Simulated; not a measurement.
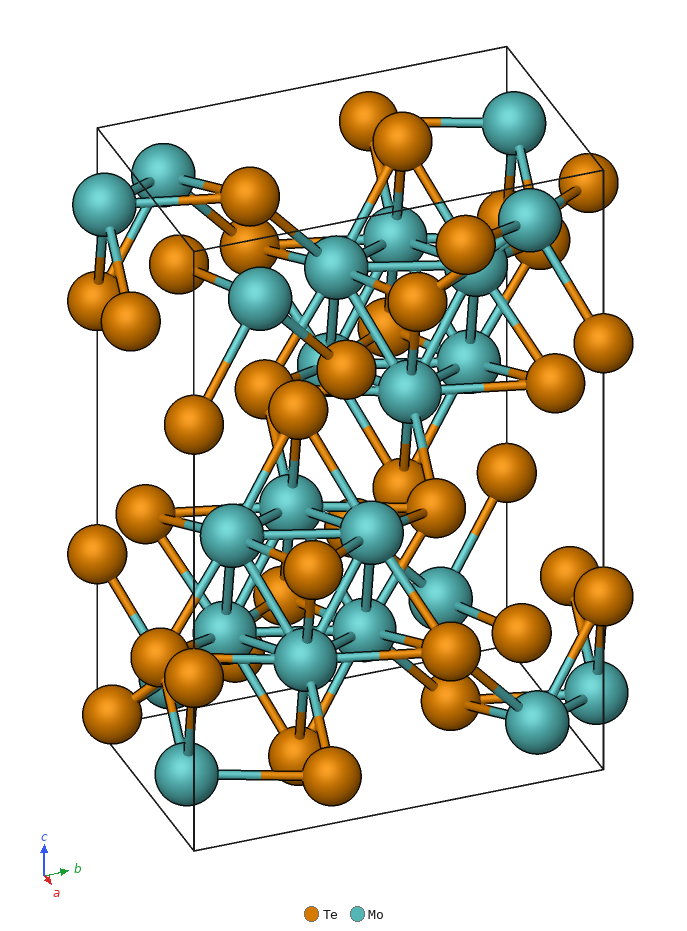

Drawn in the ball-and-stick manner and seen slightly off an axis. The lines enclose the conventional unit cell; boundary atoms appear with their images.

Connected in the drawing: Mo–Mo up to 2.83 Å, Mo–Te up to 3.46 Å (cut-off distances).

The composition is Te$_{4}$Mo$_{3}$.

Question: Give the coordination environment of Mo.

Answer: Five Te and four Mo.

Question: How far does the bonding extend?

Answer: The bonds build a three-dimensional framework.

Its origin is a measured structure from the Crystallography Open Database. The cell was then strained or its atoms displaced on purpose. The atoms were relaxed in a fixed cell with DFT, PBE, plane-wave PAW, scalar-relativistic, frozen cores.

Cost: the run behind this (14 atoms in its input) took 38 s of wall time on 4 threads of Intel Xeon Platinum 8375C (Ice Lake), with a peak memory of 1.8 GiB. The host was shared with other jobs. The program was a development build.
